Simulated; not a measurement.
## EuO (Fm-3m): thermal expansion under pressure

How does compression alter the response of EuO to heat?

Main program and level: unnamed code; DFT PBE+U, scalar-relativistic, plane waves, PAW.

## 1. The structure

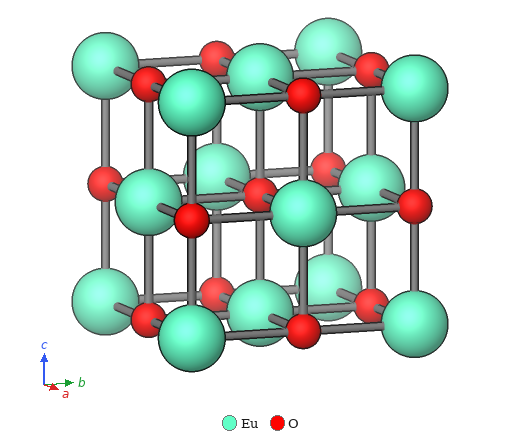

Start, viewed slightly off an axis; europium green, oxygen red. This picture shows the conventional cell, with its axes. Some periodic images of atoms are drawn too.

## 2. A first coarse run

A cheap single point shows whether the cell is a metal or an insulator and how far it is from rest; that sets the k-mesh and the occupations of what follows.

File input.yaml:

```yaml
crystal:
  lattice:
    - [0.0, 2.57195, 2.57195]
    - [2.57195, 0.0, 2.57195]
    - [2.57195, 2.57195, 0.0]
  atoms:
    - { symbol: Eu, position: [0.0, 0.0, 0.0], spin: -7.0 }
    - { symbol: O, position: [0.5, 0.5, 0.5] }
kpoints:
  mp_grid: { grid: [6, 6, 6] }
hamiltonian:
  xc: pbe
  hubbard:
    sites: [{ species: Eu, l: f, u_eff: 6.0 }]
    projectors: ortho-atomic
scf:
  occupations: { method: gaussian, width: 0.1 }
  lower_state_search: "off"
output:
  forces: true
  stress: true
  eigenvalues: true
  populations: true
magnetization:
  spin_polarized: true
```

Command:

```
$ dft run input.yaml --threads 8 --pin off --max-ram 16384MiB --backend cpu --events-out ev --progress --plain --runs-dir out
```

Numbers of over 12 decimals in the logs are rounded to 6 here.

Output:

```text
Engine: dft, aarch64-unknown-linux-gnu
Pseudopotentials: kind: paw
Pseudopotential: Eu, paw, valence charge 17, recommended cutoff 420 eV (normal), Eu.paw
Pseudopotential: O, paw, valence charge 6, recommended cutoff 420 eV (normal), O.paw
Functional definition: PBE
  parameter kappa = 0.804
  parameter beta = 0.066725
  exchange = pbe_x(kappa = kappa, mu = beta*pi^2/3)
  correlation = pbe_c(beta = beta)
Crystal: 2 atoms, lattice volume = 34.027 Å³
Basis set: ecut = 420 eV, 645 PW (Γ), exchange–correlation on 50×50×50 points (8 copies of the dense FFT grid, shifted against one another)
Bands: 19, of which v1, the nominal top of the filled ones, is band 12 counted from 1 (11 counted from 0)
Symmetry: 48 space group operations
Space group: Fm-3m (ITA 225), of the structure as read, at distance tolerance 3.2e-5 Å
Magnetic group: BNS 225.116 (UNI 1618), of the structure as read, at distance tolerance 3.2e-5 Å
k-points: 16 of 216
Non-local potential: Eu, projectors of the file, l = 0: 3, l = 1: 2, l = 2: 2, l = 3: 3
Non-local potential: O, projectors of the file, l = 0: 2, l = 1: 2, l = 2: 1
PAW form: soft (Blöchl's): semilocal exchange-correlation on the pseudo side does not see the compensation charge
PAW one-centre angular grid: Eu, 590 points (default); XC on 64 Gauss nodes
PAW one-centre angular grid: O, 110 points (default); XC on 64 Gauss nodes
Initial density: superposition of atomic densities (chi_scale 0.1, normalization cell)
Starting moments: Σ|m| = 7 μB on 1 of 2 sites
Initial wavefunctions: pseudopotential atomic-orbital guess
Functional: x = pbe(κ = 0.804, μ = 0.219515), c = pbe(β = 0.066725)
SCF iter   1: F=—  HF=-9335.649476 eV  |F-HF|=—  |Δ(HF+E_count)|=         —  Δρ=3.52e-1 (↑2.74e-1 ↓3.52e-1)  dr2=7.24e0  dr2_m=2.94e1  M=-7.000 μB ∫|m|=7.203 μB  β_m=1.00  ethr=3.10e-3  ⟨swp⟩=5.3  Hψ=2464  notcnv=0
preconditioner: auto → none  [insulator: Δε(μ)=1.769 eV  Ē_g=14.883 eV  σ=0.100 eV  W_gap=1.00  n_scr=14 (ndim 8)  ℏωp=29.2 eV  f_vac=0.000  D(μ)=0.00/eV (n_scr^D=0)  ε∞_Penn≈4.8]
SCF iter   2: F=—  HF=-9327.660546 eV  |F-HF|=—  |Δ(HF+E_count)|=    7.99e0  Δρ=5.15e-2 (↑3.20e-2 ↓5.15e-2)  dr2=3.95e-1  dr2_m=3.99e-1  M=-7.000 μB ∫|m|=7.217 μB  β_m=1.00  ethr=3.10e-3  ⟨swp⟩=3.2  Hψ=1771  notcnv=0  defer=31
SCF iter   3: F=—  HF=-9330.716857 eV  |F-HF|=—  |Δ(HF+E_count)|=    3.06e0  Δρ=1.78e-2 (↑1.13e-2 ↓1.78e-2)  dr2=1.50e-1  dr2_m=1.47e-2  M=-7.000 μB ∫|m|=7.197 μB  β_m=1.00  ethr=1.72e-3  ⟨swp⟩=3.0  Hψ=1232  notcnv=0  defer=33
SCF iter   4: F=—  HF=-9333.464249 eV  |F-HF|=—  |Δ(HF+E_count)|=    2.75e0  Δρ=8.12e-3 (↑6.30e-3 ↓8.12e-3)  dr2=1.11e-2  dr2_m=1.06e-2  M=-7.000 μB ∫|m|=7.199 μB  β_m=0.30  ethr=6.51e-4  ⟨swp⟩=2.8  Hψ=1365  notcnv=0  defer=38
Mixer restart at iter 4: flushing history
spin-set hold released at iteration 4 (site moments contracting): the magnetisation degrees of freedom join the quasi-Newton model from the next iteration; the mixer history was flushed
SCF iter   5: F=—  HF=-9335.176054 eV  |F-HF|=—  |Δ(HF+E_count)|=    1.71e0  Δρ=8.28e-3 (↑8.28e-3 ↓4.52e-3)  dr2=1.55e-2  dr2_m=8.43e-3  M=-7.000 μB ∫|m|=7.193 μB  β_m=0.65  ethr=4.84e-5  ⟨swp⟩=2.7  Hψ=1268  notcnv=0  defer=41
SCF iter   6: F=—  HF=-9336.627374 eV  |F-HF|=—  |Δ(HF+E_count)|=    1.45e0  Δρ=3.26e-2 (↑3.82e-3 ↓3.26e-2)  dr2=3.22e-1  dr2_m=7.56e-2  M=-7.000 μB ∫|m|=7.183 μB  β_m=0.47  ethr=4.84e-5  ⟨swp⟩=4.0  Hψ=2065  notcnv=0  defer=53
SCF iter   7: F=—  HF=-9336.518227 eV  |F-HF|=—  |Δ(HF+E_count)|=   1.09e-1  Δρ=3.96e-3 (↑2.93e-3 ↓3.96e-3)  dr2=1.44e-3  dr2_m=3.36e-3  M=-7.000 μB ∫|m|=7.189 μB  β_m=0.58  ethr=4.84e-5  ⟨swp⟩=3.3  Hψ=1533  notcnv=0  defer=49
SCF iter   8: F=—  HF=-9336.522908 eV  |F-HF|=—  |Δ(HF+E_count)|=   4.68e-3  Δρ=2.77e-3 (↑2.14e-3 ↓2.77e-3)  dr2=5.04e-3  dr2_m=6.99e-4  M=-7.000 μB ∫|m|=7.186 μB  β_m=0.47  ethr=6.28e-6  ⟨swp⟩=2.3  Hψ=1151  notcnv=0  defer=41
SCF iter   9: F=—  HF=-9336.522005 eV  |F-HF|=—  |Δ(HF+E_count)|=   9.04e-4  Δρ=7.49e-4 (↑7.33e-4 ↓7.49e-4)  dr2=6.63e-5  dr2_m=1.55e-4  M=-7.000 μB ∫|m|=7.189 μB  β_m=0.55  ethr=6.28e-6  ⟨swp⟩=2.3  Hψ=952  notcnv=0  defer=41
SCF iter  10: F=—  HF=-9336.522058 eV  |F-HF|=—  |Δ(HF+E_count)|=   5.36e-5  Δρ=9.23e-5 (↑9.23e-5 ↓4.23e-5)  dr2=1.18e-6  dr2_m=1.26e-6  M=-7.000 μB ∫|m|=7.189 μB  β_m=0.77  ethr=2.88e-7  ⟨swp⟩=2.2  Hψ=950  notcnv=0  defer=41
SCF iter  11: F=—  HF=-9336.522059 eV  |F-HF|=—  |Δ(HF+E_count)|=   1.03e-6  Δρ=2.53e-5 (↑1.48e-5 ↓2.53e-5)  dr2=3.74e-7  dr2_m=2.88e-8  M=-7.000 μB ∫|m|=7.189 μB  β_m=0.73  ethr=5.13e-9  ⟨swp⟩=2.1  Hψ=937  notcnv=0  defer=41
iter 12 met the thresholds in force, and the SCF goes on: an eigenvalue changes by 0.73 meV, over its tolerance of 0.50 meV (output.eigenvalues, Limitations)
SCF iter  12: F=-9336.522059 eV  HF=-9336.522059 eV  |F-HF|=1.16e-8  |Δ(HF+E_count)|=   6.86e-8  Δρ=9.54e-6 (↑4.91e-6 ↓9.54e-6)  dr2=2.49e-8  dr2_m=9.74e-9  M=-7.000 μB ∫|m|=7.189 μB  β_m=0.87  ethr=4.35e-10  ⟨swp⟩=7.3  Hψ=3236  notcnv=0
SCF iter  13: F=-9336.522059 eV  HF=-9336.522059 eV  |F-HF|=1.38e-10  |Δ(HF+E_count)|=   3.45e-9  Δρ=1.00e-6 (↑9.22e-7 ↓1.00e-6)  dr2=1.15e-11  dr2_m=2.87e-10  M=-7.000 μB ∫|m|=7.190 μB  ethr=1.08e-10  ⟨swp⟩=3.2  Hψ=2203  notcnv=0
SCF 1 converged in 13 iterations: F = -9336.522059 eV  dr2 = 1.15e-11
  greatest PAW one-centre occupation: 1.000 electrons in one spin orbital (limit 2), on the Eu atom at site 0 (counted from 0), in its partial waves of l = 0
SCF converged after 13 iterations
an eigenvalue changed by more than its tolerance at an iteration that met the thresholds in force, so the SCF went on 1 time: the last check found none over its tolerance
Magnetization: -7.0000 μB (8.0000 up, 15.0000 down)
Absolute magnetization: 7.1895 μB (∫|ρ↑−ρ↓|, with the PAW one-centre terms)
Spin contamination: 0.0130 ħ² per cell (⟨S²⟩ above its minimum at these occupations)
Per-site moments (μB) at R_I (Å): [(-6.762704, 1.060929), (0.082441, 1.060929)]
Free energy (F): -9336.522059 eV
Harris-Foulkes:  -9336.522059 eV  (|F-HF|=1.38e-10)
Internal energy: -9336.521741 eV  (E = F + TS)
E sigma→0 (E₀):  -9336.521900 eV
Entropy (-TS):   -0.000318 eV (-0.159 meV/atom)
Fermi energy:    12.887377 eV
--- Per-component energies (eV) ---
  E_band       = 55.152689
  E_kinetic    = 527.390478
  E_local      = -1968.502674  (includes V_loc(G=0)·N_el)
  E_nonlocal   = 527.817956
  E_hartree    = 774.669983
  E_xc         = -252.323313
  E_vxc        = -298.799096  (∫ρ·V_xc dr)
  E_hubbard    = 0.253419  (on-site DFT+U / exact-exchange correction)
  E_vhub       = -20.350163  (the Hubbard potential's part of the band-sum identity)
  E_paw        = -6549.035082  (= ΣΔE_a)
  E_vpaw       = -261.746345  (= ΣTr[D̂ρ^β])
  E_aug_tail   = 0.002409  (compensation charges beyond the density's cutoff)
  E_ewald      = -2396.794917
  E_smearing   = -0.000318  (= −TS)
  E_closure    = -0.000000  (closes the sum)
  Σ components = -9336.522059   (vs F -9336.522059, Δ=0.00e0)
--- Forces (eV/Å), atoms counted from 1 ---
  atom   1  Eu    -0.00000000     0.00000000     0.00000000
  atom   2  O      0.00000000    -0.00000000    -0.00000000
  max |Σ_I F_I| component: 2.37e-29 eV/Å
--- Stress (GPa, compression-positive) ---
        1.927290       0.000000      -0.000000
        0.000000       1.927290       0.000000
        0.000000      -0.000000       1.927290
  P = ⅓ Tr σ = 1.9273 GPa (19.273 kbar)
--- Band table (eV; the first three rows and the last of 32) ---
  k-point 0 ↑: bands = [... 8 lower, 14.7261, 16.9224, 16.9224, 16.9224, 19.2951, 19.2951, 20.9896, 22.7336, ... 3 higher]
  k-point 1 ↑: bands = [... 8 lower, 15.9283, 16.6775, 17.4688, 17.4688, 20.0186, 20.0186, 21.7494, 22.6712, ... 3 higher]
  k-point 2 ↑: bands = [... 8 lower, 16.7944, 18.3085, 18.8187, 18.8187, 21.5138, 21.5138, 22.4103, 22.5794, ... 3 higher]
  k-point 15 ↓: bands = [... 8 lower, 11.8089, 11.8813, 11.9108, 11.9701, 12.0054, 12.0295, 12.2258, 14.7126, ... 3 higher]
Occupation matrices written to <dir>
--- Löwdin populations: 2 sites ---
  site symbol       q [e]    m [muB]
     0     Eu     16.3289    -7.0917
     1      O      6.6194     0.1018
  spilling = 0.002250 (of n_electrons = 23.000000)
```

It took 1.1 s on 8 threads of Arm Neoverse V2, shared host; peak memory 0.32 GiB.

A gap read on the k-mesh alone can miss the band edges.

This step gave:

```yaml
magnetization: -7.000 μB
absolute_magnetization: 7.190 μB
site_moments: -6.763, 0.08244 μB
pressure: 1.927 GPa
volume_per_atom: 17.01 Å³/atom
gap_on_the_k_mesh: 0.1907 eV
gap_by_spin: 3.398, 0.1907 eV
```

Site moment by atom:

| atom | site moment (μB) |
| --- | --- |
| Eu1 | -6.76 |
| O2 | 0.08 |

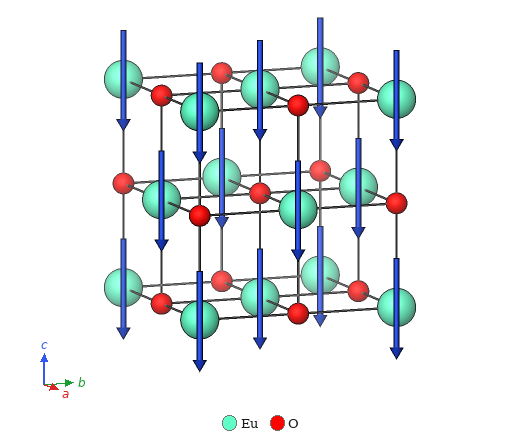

Site moment as arrows, the longest 6.76 μB. Up and down stand for the sign. Arrows give size and sign along the axis of quantisation, drawn up and down the page. Some periodic images of atoms are drawn too.

The start is under 1.9 GPa at this level and looks like an insulator or semiconductor on this mesh.

## 3. Relaxation

The vibrations must be taken about the equilibrium of this functional, not about the starting cell, so the structure is relaxed.

File input.yaml:

```yaml
crystal:
  lattice:
    - [0.0, 2.57195, 2.57195]
    - [2.57195, 0.0, 2.57195]
    - [2.57195, 2.57195, 0.0]
  atoms:
    - { symbol: Eu, position: [0.0, 0.0, 0.0], spin: -7.44 }
    - { symbol: O, position: [0.5, 0.5, 0.5] }
kpoints:
  mp_grid: { grid: [12, 12, 12] }
hamiltonian:
  xc: pbe
  hubbard:
    sites: [{ species: Eu, l: f, u_eff: 6.0 }]
    projectors: ortho-atomic
scf:
  occupations: { method: gaussian, width: 0.01 }
  lower_state_search: "off"
output:
  forces: true
  stress: true
  eigenvalues: true
  populations: true
  write_density: true
  write_potential: true
  elf: true
  volumetric_format: npy
magnetization:
  spin_polarized: true
relax:
  adjacent_minimum: "off"
  f_tol: 0.005
  max_steps: 80
  cell: { stress_tol: 0.05 }
```

Output:

```text
[...]
Crystal: 2 atoms, lattice volume = 34.027 Å³
Basis set: ecut = 420 eV, 645 PW (Γ), exchange–correlation on 50×50×50 points (8 copies of the dense FFT grid, shifted against one another)
Bands: 20, of which v1, the nominal top of the filled ones, is band 12 counted from 1 (11 counted from 0)
Symmetry: 48 space group operations
[...]
k-points: 72 of 1728
[...]
Starting moments: Σ|m| = 7.44 μB on 1 of 2 sites
[...]
SCF iter   1: F=—  HF=-9335.675318 eV  |F-HF|=—  |Δ(HF+E_count)|=         —  Δρ=3.40e-1 (↑2.63e-1 ↓3.40e-1)  dr2=7.28e0  dr2_m=2.71e1  M=-7.000 μB ∫|m|=7.217 μB  β_m=1.00  ethr=3.10e-3  ⟨swp⟩=5.9  Hψ=11827  notcnv=0
[...]
SCF iter  14: F=-9336.523549 eV  HF=-9336.523549 eV  |F-HF|=3.64e-12  |Δ(HF+E_count)|=  6.55e-11  Δρ=2.14e-7 (↑1.01e-7 ↓2.14e-7)  dr2=9.47e-12  dr2_m=4.31e-12  M=-7.000 μB ∫|m|=7.192 μB  ethr=1.00e-12  ⟨swp⟩=4.9  Hψ=13379  notcnv=0
SCF 1 converged in 14 iterations: F = -9336.523549 eV  dr2 = 9.47e-12
[...]
relax step   1: F+E_penalty+E_count = -9336.52354873 eV  Δ(F+E_penalty+E_count) = +0.000e0 eV  max|allowed force component| = 1.469e-29 eV/Å  Δτ_max = 0.0000 Å  P = +1.883 GPa  Ω = 34.027 Å³  (14 SCF iters, accepted)
Crystal: 2 atoms, lattice volume = 35.399 Å³
Basis set: ecut = 420 eV, 701 PW (Γ), exchange–correlation on 50×50×50 points (8 copies of the dense FFT grid, shifted against one another)
[...]
Starting moments: Σ|m| = 7.44 μB on 1 of 2 sites; this step starts from the density that it was given
[...]
iter 1 solved again at ethr=2.17e-5 eV; its pass at ethr=3.10e-3 eV (dr2=4.99e-3 eV) is discarded
[...]
SCF iter   7: F=-9336.519625 eV  HF=-9336.519625 eV  |F-HF|=1.58e-8  |Δ(HF+E_count)|=   1.13e-7  Δρ=1.15e-5 (↑9.30e-6 ↓1.15e-5)  dr2=2.91e-9  dr2_m=3.47e-8  M=-7.000 μB ∫|m|=7.187 μB  ethr=7.16e-10  ⟨swp⟩=9.9  Hψ=18739  notcnv=0
SCF 2 converged in 7 iterations: F = -9336.519625 eV  dr2 = 2.91e-9
relax step   2: F+E_penalty+E_count = -9336.51962486 eV  Δ(F+E_penalty+E_count) = +3.924e-3 eV  max|allowed force component| = 1.154e-29 eV/Å  Δτ_max = 0.0000 Å  P = -1.710 GPa  Ω = 35.399 Å³  energy of the carried Pulay correction = -4.174e-3 eV  (7 SCF iters, dr2 threshold 2.00e-7 eV, accepted)
Crystal: 2 atoms, lattice volume = 34.732 Å³
[...]
SCF iter   7: F=-9336.525350 eV  HF=-9336.525349 eV  |F-HF|=2.64e-9  |Δ(HF+E_count)|=   2.43e-8  Δρ=4.29e-6 (↑3.98e-6 ↓4.29e-6)  dr2=1.44e-10  dr2_m=5.35e-9  M=-7.000 μB ∫|m|=7.190 μB  ethr=3.18e-11  ⟨swp⟩=5.8  Hψ=15579  notcnv=0
the search or the solves at the SCF's close seem to have found levels that the self-consistency loop had missed (the run counts 1). By its estimate they hold under 1e-12 electrons; where the run keeps them, the occupations were computed again with them
SCF 3 converged in 7 iterations: F = -9336.525350 eV  dr2 = 1.44e-10
relax step   3: F+E_penalty+E_count = -9336.52534950 eV  Δ(F+E_penalty+E_count) = -5.725e-3 eV  max|allowed force component| = 5.916e-30 eV/Å  Δτ_max = 0.0000 Å  P = -0.050 GPa  Ω = 34.732 Å³  energy of the carried Pulay correction = -2.167e-3 eV  (7 SCF iters, dr2 threshold 2.00e-7 eV, accepted)
[...]
relax step   4: F+E_penalty+E_count = -9336.52541268 eV  Δ(F+E_penalty+E_count) = -6.318e-5 eV  max|allowed force component| = 7.987e-30 eV/Å  Δτ_max = 0.0000 Å  P = +0.002 GPa  Ω = 34.713 Å³  energy of the carried Pulay correction = -2.107e-3 eV  (5 SCF iters, dr2 threshold 6.32e-9 eV, accepted)
[...]
relax step   5: F+E_penalty+E_count = -9336.52779534 eV  Δ(F+E_penalty+E_count) = -2.383e-3 eV  max|allowed force component| = 5.423e-30 eV/Å  Δτ_max = 0.0000 Å  P = +0.079 GPa  Ω = 34.713 Å³  stress off target by 7.94e-2 GPa  SCF on the basis re-selected at this cell (its energy is not comparable with the rows above)  (7 SCF iters)
[...]
relax step   6: F+E_penalty+E_count = -9336.52771195 eV  Δ(F+E_penalty+E_count) = +8.338e-5 eV  max|allowed force component| = 8.628e-30 eV/Å  Δτ_max = 0.0000 Å  P = +0.003 GPa  Ω = 34.743 Å³  energy of the carried Pulay correction = -9.113e-5 eV  (5 SCF iters, dr2 threshold 1.58e-8 eV, accepted)
[...]
SCF iter   5: F=-9336.527849 eV  HF=-9336.527849 eV  |F-HF|=2.91e-11  |Δ(HF+E_count)|=  1.09e-11  Δρ=3.15e-7 (↑2.46e-7 ↓3.15e-7)  dr2=8.44e-12  dr2_m=1.64e-11  M=-7.000 μB ∫|m|=7.189 μB  ethr=1.00e-12  ⟨swp⟩=5.0  Hψ=12960  notcnv=0
SCF 7 converged in 5 iterations: F = -9336.527849 eV  dr2 = 8.44e-12
relax step   7: F+E_penalty+E_count = -9336.52784922 eV  Δ(F+E_penalty+E_count) = -1.373e-4 eV  max|allowed force component| = 7.297e-30 eV/Å  Δτ_max = 0.0000 Å  P = +0.004 GPa  Ω = 34.743 Å³  stress off target by 4.04e-3 GPa  SCF on the basis re-selected at this cell (its energy is not comparable with the rows above)  (5 SCF iters)
[...]
SCF converged after 5 iterations
Magnetization: -7.0000 μB (8.0000 up, 15.0000 down)
Absolute magnetization: 7.1894 μB (∫|ρ↑−ρ↓|, with the PAW one-centre terms)
[...]
Per-site moments (μB) at R_I (Å): [(-6.772740, 1.068322), (0.082741, 1.068322)]
Free energy (F): -9336.527849 eV
[...]
Internal energy: -9336.527849 eV  (E = F + TS)
E sigma→0 (E₀):  -9336.527849 eV
Fermi energy:    12.574987 eV
[...]
--- Stress (GPa, compression-positive) ---
        0.004044      -0.000000      -0.000000
       -0.000000       0.004044      -0.000000
       -0.000000      -0.000000       0.004044
  P = ⅓ Tr σ = 0.0040 GPa (0.040 kbar)
--- Band table (eV; the first three rows and the last of 144) ---
  k-point 0 ↑: bands = [... 8 lower, 14.2919, 16.5950, 16.5950, 16.5950, 18.9190, 18.9190, 20.6677, 22.3808, ... 4 higher]
  k-point 1 ↑: bands = [... 8 lower, 14.6313, 16.4926, 16.7325, 16.7325, 19.1066, 19.1066, 20.9144, 22.3647, ... 4 higher]
  k-point 2 ↑: bands = [... 8 lower, 15.4814, 16.3501, 17.1294, 17.1294, 19.6200, 19.6200, 21.4126, 22.3192, ... 4 higher]
  k-point 71 ↓: bands = [... 8 lower, 11.4958, 11.4958, 11.5975, 11.5975, 11.6514, 11.6743, 11.7635, 15.7691, ... 4 higher]
Occupation matrices written to <dir>
--- Relaxed structure (5 steps of the walk, 5 accepted, 2 SCFs on fresh bases) ---
  F+E_penalty+E_count = -9336.52784922 eV   max|allowed force component| = 7.297e-30 eV/Å   (the final SCF, on the basis selected at the relaxed cell)
  cell:  # Å, volume = 34.7428 Å³
    - [0, 2.589872, 2.589872]
    - [2.589872, 0, 2.589872]
    - [2.589872, 2.589872, 0]
  atoms:
    - { symbol: Eu, position: [0, 0, 0] }
    - { symbol: O, position: [0.5, 0.5, 0.5] }
--- Löwdin populations: 2 sites ---
  site symbol       q [e]    m [muB]
     0     Eu     16.3171    -7.0918
     1      O      6.6303     0.1017
  spilling = 0.002288 (of n_electrons = 23.000000)
```

The job ended after 6.3 s (8 threads; peak memory 0.45 GiB).

Step by step:

| step | energy less that of the first step (eV) | largest force component (eV/Å) | pressure (GPa) | volume (Å³) |
| --- | --- | --- | --- | --- |
| 1 | 0.0000 | 0.0000 | 1.88 | 34.03 |
| 2 | 0.0039 | 0.0000 | -1.71 | 35.40 |
| 3 | -0.0018 | 0.0000 | -0.05 | 34.73 |
| 4 | -0.0019 | 0.0000 | 0.00 | 34.71 |
| 5* | -0.0042 | 0.0000 | 0.08 | 34.71 |
| 6 | -0.0042 | 0.0000 | 0.00 | 34.74 |
| 7* | -0.0043 | 0.0000 | 0.00 | 34.74 |

Relaxation steps marked * repeat the geometry before them on a plane-wave basis chosen anew for their cell, so energy and pressure can jump there.

The run keeps the 48 symmetry operations that it works with, so distortions that break them were not tested.

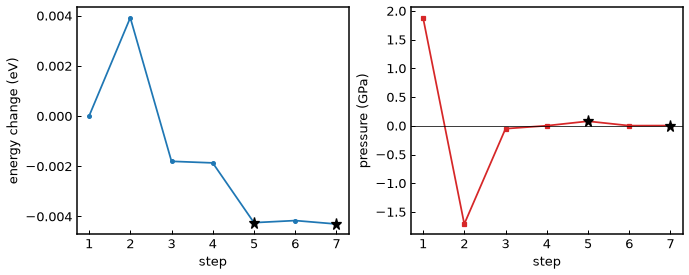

Energy and pressure along the relaxation. Stars mark steps on a basis chosen anew.

| conventional cell, symmetrised | before | after | change |
| --- | --- | --- | --- |
| a (Å) | 5.144 | 5.180 | +0.7 % |
| b (Å) | 5.144 | 5.180 | +0.7 % |
| c (Å) | 5.144 | 5.180 | +0.7 % |
| volume (Å³/atom) | 17.01 | 17.37 | +2.1 % |

The relaxed structure:

```
Eu O
1.0
     0.00000    2.58987    2.58987
     2.58987    0.00000    2.58987
     2.58987    2.58987    0.00000
Eu O
1 1
Direct
  0.00000 0.00000 0.00000
  0.50000 0.50000 0.50000
```

Numbers from this step:

| Item | Value |
| --- | --- |
| absolute magnetization | 7.189 μB |
| site moments | -6.773, 0.08274 μB |
| pressure | 0.004044 GPa |
| gap on the k-mesh | 0.3036 eV |
| volume per atom | 17.37 Å³/atom |
| gap by spin | 3.428, 0.3036 eV |

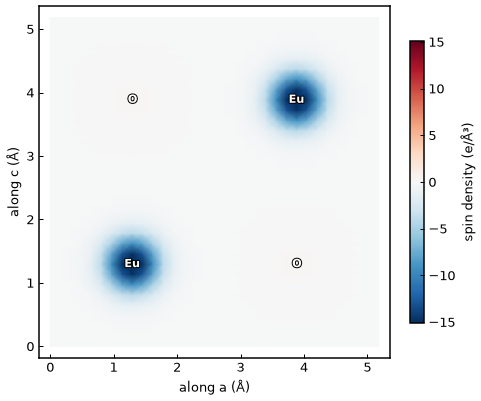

Spin density in the ac plane of the conventional cell at fractional y = 0.000, with atoms of Eu and O within 0.2 Å of it. The map starts off the cell's origin, so that atoms lie inside it.

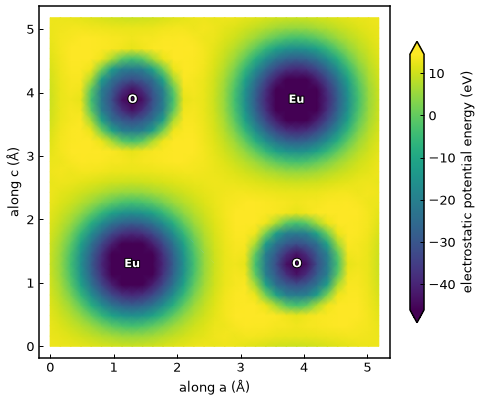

Electrostatic potential energy in the ac plane of the conventional cell at fractional y = 0.000, with atoms of Eu and O within 0.2 Å of it. With pseudopotentials it is smooth inside the atoms' cores, unlike the true potential. The map starts off the cell's origin, so that atoms lie inside it.

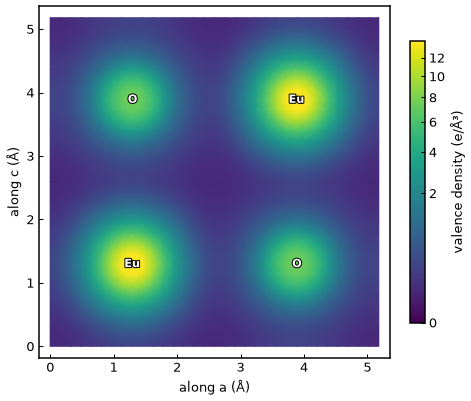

Valence density in the ac plane of the conventional cell at fractional y = 0.000, with atoms of Eu and O within 0.2 Å of it. It is the smooth field of the valence electrons, not physical close to the nuclei. The map starts off the cell's origin, so that atoms lie inside it. The colour scale is stretched toward low values.

The relaxation ends with a pressure of 0.00 GPa.

(Part 1 of 4 ends here.)

[Logs are printed without paths, hosts, clocks, repeated set-up lines and the standing remarks that a program may print on its own settings, such as how far it seeks lower states.]

[Hosts, paths, dates, database ids (printed as entryN), source tags and the programs' standing remarks are cut or masked in the printed files.]

[A step with changed settings may run another functional than the one named; its input shows which.]
